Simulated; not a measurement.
**C2H9NOSi: a spread of methods and bases**

How do the results and run time of C2H9NOSi respond when the settings are drawn wide?

The runs use an electronic-structure code, Gaussian basis; the settings change from run to run.

### 1 The molecule

The structure was relaxed beforehand with PBE0-D4 in a triple-zeta def2 set.

14 atoms, charge 0, spin multiplicity 1.

Atoms are counted from 1 here; the program's logs count them from 0.

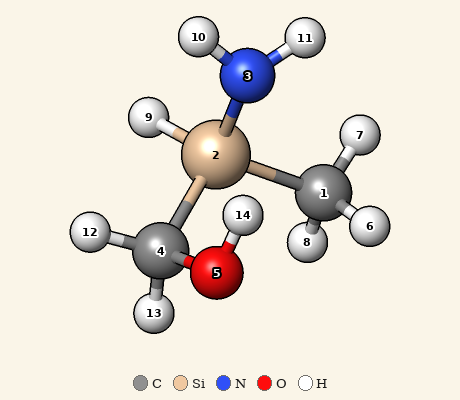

The geometry (carbon grey, silicon light orange, nitrogen blue, oxygen red, hydrogen white); atoms are numbered from 1 in the order of the file.

### 2 PBE0-DH/aug-cc-pVTZ

This run has a grid of angular degree 23, the search for lower states set to off.

File in.yaml:

```yaml
crystal:
  periodic: [false, false, false]
  atoms:
    - {symbol: C, position_ang: [-1.658546, 0.696496, -0.036158]}
    - {symbol: Si, position_ang: [-0.268290, -0.513969, -0.304894]}
    - {symbol: N, position_ang: [0.196094, -1.124349, 1.253581]}
    - {symbol: C, position_ang: [1.296586, 0.334354, -0.927976]}
    - {symbol: O, position_ang: [1.845261, 1.137287, 0.108945]}
    - {symbol: H, position_ang: [-1.322014, 1.527556, 0.588345]}
    - {symbol: H, position_ang: [-2.519131, 0.225397, 0.445366]}
    - {symbol: H, position_ang: [-1.996030, 1.107268, -0.990797]}
    - {symbol: H, position_ang: [-0.683676, -1.576426, -1.272600]}
    - {symbol: H, position_ang: [0.796449, -1.933107, 1.311103]}
    - {symbol: H, position_ang: [-0.497028, -1.161342, 1.984633]}
    - {symbol: H, position_ang: [2.030388, -0.402708, -1.289955]}
    - {symbol: H, position_ang: [1.078546, 0.990414, -1.776795]}
    - {symbol: H, position_ang: [1.688190, 0.663929, 0.936000]}
basis:
  gaussian: {orbitals: aug-cc-pVTZ, final_grid: {core_spheres: 8, valence_spheres: 7, degree: 23}}
hamiltonian: {xc: {name: PBE0-DH}}
scf: {lower_state_search: off}
output: {forces: true}
```

Command:

```sh
$ dft run in.yaml --threads 4 --pin off --events-out ev --progress --plain --max-ram 10444MiB
```

The program printed, shortened:

```text
Functional definition: PBE0-DH
  name "PBE0-DH"
  cite "Brémond & Adamo, J. Chem. Phys. 135, 024106 (2011) doi:10.1063/1.3604569"
  cite "Perdew, Burke & Ernzerhof, Phys. Rev. Lett. 77, 3865 (1996) doi:10.1103/PhysRevLett.77.3865"
[...]
2481 factors; integrals over basis functions are off by at most 8.3e-4 eV
[...]
mean field -13624.90622611 eV, -500.7060685162 hartree, gradient 3.4e-6 eV, S^2 0.000000; 0 other end points of the search recorded, 0 dependent functions left out
9 core orbitals not correlated: weight in the atoms' cores, before any rotation towards them, 1.000 or more for the frozen orbitals, at most 0.000 for the correlated occupied ones
reference -13624.90625820 eV, -500.7060696956 hartree; 16, 16 occupied and 416, 416 virtual orbitals, 2481 factors
second order -31.71950538 eV of doubles, -0.00000000 eV of singles
[...]
Total energy: -13628.87119637 eV, -500.8517784859 hartree
Atom 0 at    -1.658546     0.696496    -0.036158 Å, force    -0.109513     0.101874     0.011295 eV/Å
Atom 1 at    -0.268290    -0.513969    -0.304894 Å, force    -0.019161    -0.009371    -0.055451 eV/Å
Atom 2 at     0.196094    -1.124349     1.253581 Å, force    -0.008976    -0.157955     0.154007 eV/Å
Atom 3 at     1.296586     0.334354    -0.927976 Å, force     0.087791     0.041775    -0.098679 eV/Å
Atom 4 at     1.845261     1.137287     0.108945 Å, force    -0.100235    -0.261537     0.137751 eV/Å
Atom 5 at    -1.322014     1.527556     0.588345 Å, force    -0.047153    -0.105781    -0.075247 eV/Å
Atom 6 at    -2.519131     0.225397     0.445366 Å, force     0.112805     0.054942    -0.059528 eV/Å
Atom 7 at    -1.996030     1.107268    -0.990797 Å, force     0.044010    -0.050285     0.120672 eV/Å
Atom 8 at    -0.683676    -1.576426    -1.272600 Å, force     0.020671     0.035433     0.036782 eV/Å
Atom 9 at     0.796449    -1.933107     1.311103 Å, force    -0.115812     0.145523     0.001363 eV/Å
Atom 10 at    -0.497028    -1.161342     1.984633 Å, force     0.126415    -0.009638    -0.132431 eV/Å
Atom 11 at     2.030388    -0.402708    -1.289955 Å, force    -0.097837     0.124459     0.074309 eV/Å
Atom 12 at     1.078546     0.990414    -1.776795 Å, force     0.037269    -0.082405     0.126084 eV/Å
Atom 13 at     1.688190     0.663929     0.936000 Å, force     0.069728     0.172965    -0.240928 eV/Å
Dipole moment:    -0.307341    -0.394043     0.152028 e Å
Checks for a lower state left out: starts, cluster_reference, orbital_swaps, neighbouring_geometries, increment
```

Wall time 58 s (4 threads of Arm Neoverse V1, shared host); peak memory 2.8 GiB.

Largest force 0.312 eV/Å, dipole 2.51 D.

### 3 revPBE/STO-3G

Set apart from the defaults: charge -1, multiplicity 2.

in.yaml: that of step 2 with these lines changed.

```diff
@@ -18,5 +18,6 @@
 basis:
-  gaussian: {orbitals: aug-cc-pVTZ, final_grid: {core_spheres: 8, valence_spheres: 7, degree: 23}}
-hamiltonian: {xc: {name: PBE0-DH}}
-scf: {lower_state_search: off}
+  gaussian: {orbitals: STO-3G}
+total_charge: -1
+magnetization: {spin_polarized: true, initial_magnetization: 1}
+hamiltonian: {xc: {name: revPBE}}
 output: {forces: true}
```

Same command.

The program printed, shortened:

```text
Functional definition: revPBE
  name "revPBE"
  cite "Zhang & Yang, Phys. Rev. Lett. 80, 890 (1998) doi:10.1103/PhysRevLett.80.890"
  cite "Perdew, Burke & Ernzerhof, Phys. Rev. Lett. 77, 3865 (1996) doi:10.1103/PhysRevLett.77.3865"
[...]
509 factors; integrals over basis functions are off by at most 4.2e-5 eV
[...]
mean field -13456.62200985 eV, -494.5217376361 hartree, gradient 2.5e-6 eV, S^2 0.750697; 5 other end points of the search recorded, 0 dependent functions left out
[...]
reference -13456.62203964 eV, -494.5217387309 hartree; 26, 25 occupied and 12, 13 virtual orbitals, 509 factors
Total energy: -13456.62203964 eV, -494.5217387309 hartree
Atom 0 at    -1.658546     0.696496    -0.036158 Å, force    -2.073189     1.218350    -1.008534 eV/Å
Atom 1 at    -0.268290    -0.513969    -0.304894 Å, force     0.347937    -0.485421    -0.441229 eV/Å
[...]
Atom 4 at     1.845261     1.137287     0.108945 Å, force     2.707280     5.264430    -2.827604 eV/Å
Atom 5 at    -1.322014     1.527556     0.588345 Å, force     0.120053     0.334858     0.249111 eV/Å
Atom 6 at    -2.519131     0.225397     0.445366 Å, force    -0.487900    -0.102473     0.307531 eV/Å
Atom 7 at    -1.996030     1.107268    -0.990797 Å, force    -0.826244     0.922914    -0.615429 eV/Å
Atom 8 at    -0.683676    -1.576426    -1.272600 Å, force    -0.544224    -0.274604    -1.418238 eV/Å
Atom 9 at     0.796449    -1.933107     1.311103 Å, force     2.738058    -3.975023     0.783433 eV/Å
Atom 10 at    -0.497028    -1.161342     1.984633 Å, force    -2.965717    -0.624101     3.558109 eV/Å
Atom 11 at     2.030388    -0.402708    -1.289955 Å, force     0.791240    -0.700946    -0.461814 eV/Å
Atom 12 at     1.078546     0.990414    -1.776795 Å, force     0.277712     0.900860    -0.675502 eV/Å
Atom 13 at     1.688190     0.663929     0.936000 Å, force    -1.691880    -3.344635     5.203281 eV/Å
Dipole moment:    -0.261077    -0.050336    -0.012883 e Å
```

It took 3 s on 4 threads of Arm Neoverse V1, shared host.

Largest force 6.560 eV/Å, ⟨S²⟩ 0.751.

### 4 MP2/aug-cc-pVTZ

Set apart from the defaults: atoms shaken by 0.03 Å.

File in.yaml:

```yaml
crystal:
  periodic: [false, false, false]
  atoms:
    - {symbol: C, position_ang: [-1.642300, 0.707441, -0.052739]}
    - {symbol: Si, position_ang: [-0.238445, -0.528996, -0.282363]}
    - {symbol: N, position_ang: [0.191089, -1.114038, 1.272450]}
    - {symbol: C, position_ang: [1.308346, 0.322481, -0.927954]}
    - {symbol: O, position_ang: [1.858817, 1.139779, 0.098057]}
    - {symbol: H, position_ang: [-1.325445, 1.590913, 0.585656]}
    - {symbol: H, position_ang: [-2.548250, 0.233368, 0.434542]}
    - {symbol: H, position_ang: [-1.974291, 1.112348, -0.956350]}
    - {symbol: H, position_ang: [-0.725754, -1.623373, -1.269867]}
    - {symbol: H, position_ang: [0.802796, -1.929845, 1.335694]}
    - {symbol: H, position_ang: [-0.526920, -1.184094, 1.983523]}
    - {symbol: H, position_ang: [2.038287, -0.414843, -1.302604]}
    - {symbol: H, position_ang: [1.094398, 0.978555, -1.839771]}
    - {symbol: H, position_ang: [1.711844, 0.710805, 0.989925]}
basis:
  gaussian: {orbitals: aug-cc-pVTZ}
hamiltonian: {xc: {name: HF}}
correlation: {method: mp2}
output: {forces: true}
```

Launched as before.

The program printed, shortened:

```text
Functional definition: HF
  name "HF"
  cite "Fock, Z. Phys. 61, 126 (1930) doi:10.1007/BF01340294"
  parent pbe
[...]
2483 factors; integrals over basis functions are off by at most 7.8e-4 eV
[...]
mean field -13587.70402283 eV, -499.3389127623 hartree, gradient 2.3e-6 eV, S^2 0.000000; 0 other end points of the search recorded, 0 dependent functions left out
9 core orbitals not correlated: weight in the atoms' cores, before any rotation towards them, 1.000 or more for the frozen orbitals, at most 0.000 for the correlated occupied ones
reference -13587.70402283 eV, -499.3389127623 hartree; 16, 16 occupied and 416, 416 virtual orbitals, 2483 factors
second order -26.14109850 eV of doubles, -0.00000000 eV of singles
[...]
Total energy: -13613.84512133 eV, -500.2995804131 hartree
Atom 0 at    -1.642300     0.707441    -0.052739 Å, force    -0.075193    -0.107818     2.707186 eV/Å
[...]
Atom 4 at     1.858817     1.139779     0.098057 Å, force     0.116810    -0.095125     1.369727 eV/Å
Atom 5 at    -1.325445     1.590913     0.585656 Å, force    -0.286427    -1.138572    -0.613654 eV/Å
Atom 6 at    -2.548250     0.233368     0.434542 Å, force     1.056852     0.472396    -0.434087 eV/Å
Atom 7 at    -1.974291     1.112348    -0.956350 Å, force    -0.458220     0.554175    -1.640152 eV/Å
Atom 8 at    -0.725754    -1.623373    -1.269867 Å, force     0.419371     0.650967     0.581362 eV/Å
Atom 9 at     0.802796    -1.929845     1.335694 Å, force    -0.284532     0.405061     0.018752 eV/Å
Atom 10 at    -0.526920    -1.184094     1.983523 Å, force     0.117206     0.028516    -0.124880 eV/Å
Atom 11 at     2.038287    -0.414843    -1.302604 Å, force    -0.010681     0.112635     0.195618 eV/Å
Atom 12 at     1.094398     0.978555    -1.839771 Å, force     0.152070    -0.711535     1.321202 eV/Å
Atom 13 at     1.711844     0.710805     0.989925 Å, force     0.065628     0.410562    -1.521135 eV/Å
Dipole moment:    -0.251002    -0.400954     0.185326 e Å
```

Wall time 52 s (4 threads of Arm Neoverse V1, shared host); peak memory 2.7 GiB.

Largest force 2.710 eV/Å, dipole 2.44 D.

### 5 SVWN5/6-31G

File in.yaml:

```yaml
crystal:
  periodic: [false, false, false]
  atoms:
    - {symbol: C, position_ang: [-1.658546, 0.696496, -0.036158]}
    - {symbol: Si, position_ang: [-0.268290, -0.513969, -0.304894]}
    - {symbol: N, position_ang: [0.196094, -1.124349, 1.253581]}
    - {symbol: C, position_ang: [1.296586, 0.334354, -0.927976]}
    - {symbol: O, position_ang: [1.845261, 1.137287, 0.108945]}
    - {symbol: H, position_ang: [-1.322014, 1.527556, 0.588345]}
    - {symbol: H, position_ang: [-2.519131, 0.225397, 0.445366]}
    - {symbol: H, position_ang: [-1.996030, 1.107268, -0.990797]}
    - {symbol: H, position_ang: [-0.683676, -1.576426, -1.272600]}
    - {symbol: H, position_ang: [0.796449, -1.933107, 1.311103]}
    - {symbol: H, position_ang: [-0.497028, -1.161342, 1.984633]}
    - {symbol: H, position_ang: [2.030388, -0.402708, -1.289955]}
    - {symbol: H, position_ang: [1.078546, 0.990414, -1.776795]}
    - {symbol: H, position_ang: [1.688190, 0.663929, 0.936000]}
basis:
  gaussian: {orbitals: 6-31G}
hamiltonian: {xc: {name: SVWN5}}
```

The command is unchanged.

The program printed:

```text
Functional definition: SVWN5
  name "SVWN5"
  cite "Dirac, Proc. Camb. Phil. Soc. 26, 376 (1930) doi:10.1017/S0305004100016108"
  cite "Slater, Phys. Rev. 81, 385 (1951) doi:10.1103/PhysRev.81.385"
  cite "Vosko, Wilk & Nusair, Can. J. Phys. 58, 1200 (1980) doi:10.1139/p80-159"
  exchange = slater_x
  correlation = vwn5_c
889 factors; integrals over basis functions are off by at most 2.3e-4 eV
mean field evaluation 1: about -13535.8940 eV, gradient 9.0e1 eV
mean field evaluation 2: about -13497.3709 eV, gradient 1.5e2 eV
mean field evaluation 4: about -13553.0055 eV, gradient 1.1e1 eV
mean field evaluation 8: about -13553.2639 eV, gradient 7.8e-1 eV
mean field evaluation 16: about -13553.2650 eV, gradient 1.8e-5 eV
mean field -13553.26504938 eV, -498.0733038319 hartree, gradient 2.3e-5 eV, S^2 0.000000; 0 other end points of the search recorded, 0 dependent functions left out
reference -13553.26507745 eV, -498.0733048634 hartree; 25, 25 occupied and 42, 42 virtual orbitals, 889 factors
Total energy: -13553.26507745 eV, -498.0733048634 hartree
```

Wall time 0.55 s (4 threads of Arm Neoverse V1, shared host).

### 6 BCCD(T)/cc-pVDZ

This run has high accuracy.

in.yaml: that of step 5 with these lines changed.

```diff
@@ -18,3 +18,5 @@
 basis:
-  gaussian: {orbitals: 6-31G}
-hamiltonian: {xc: {name: SVWN5}}
+  gaussian: {orbitals: cc-pVDZ}
+hamiltonian: {xc: {name: HF}}
+correlation: {method: bccd_t}
+accuracy: high
```

Launched as before.

The program printed, shortened:

```text
Functional definition: HF
  name "HF"
  cite "Fock, Z. Phys. 61, 126 (1930) doi:10.1007/BF01340294"
  parent pbe
[...]
2915 factors; integrals over basis functions are off by at most 3.9e-9 eV
[...]
mean field -13585.35518033 eV, -499.2525943928 hartree, gradient 1.3e-8 eV, S^2 0.000000; 0 other end points of the search recorded, 0 dependent functions left out
9 core orbitals not correlated: weight in the atoms' cores, before any rotation towards them, 1.000 or more for the frozen orbitals, at most 0.000 for the correlated occupied ones
reference -13585.35518033 eV, -499.2525943928 hartree; 16, 16 occupied and 94, 94 virtual orbitals, 2915 factors
second order -20.41875285 eV of doubles, -0.00000000 eV of singles
cycle   1  -21.43074400 eV  change    -1.0e0 eV  update   9.2e-2
[...]
cycle  21  -22.01039007 eV  change   7.8e-10 eV  update   2.1e-9
perturbative correction -0.60051155 eV, -0.0220683926 hartree
Total energy: -13607.96608196 eV, -500.0835297014 hartree
```

It took 36 s on 4 threads of Arm Neoverse V1, shared host; peak memory 1.9 GiB.

(Continued in part 2 of 2.)
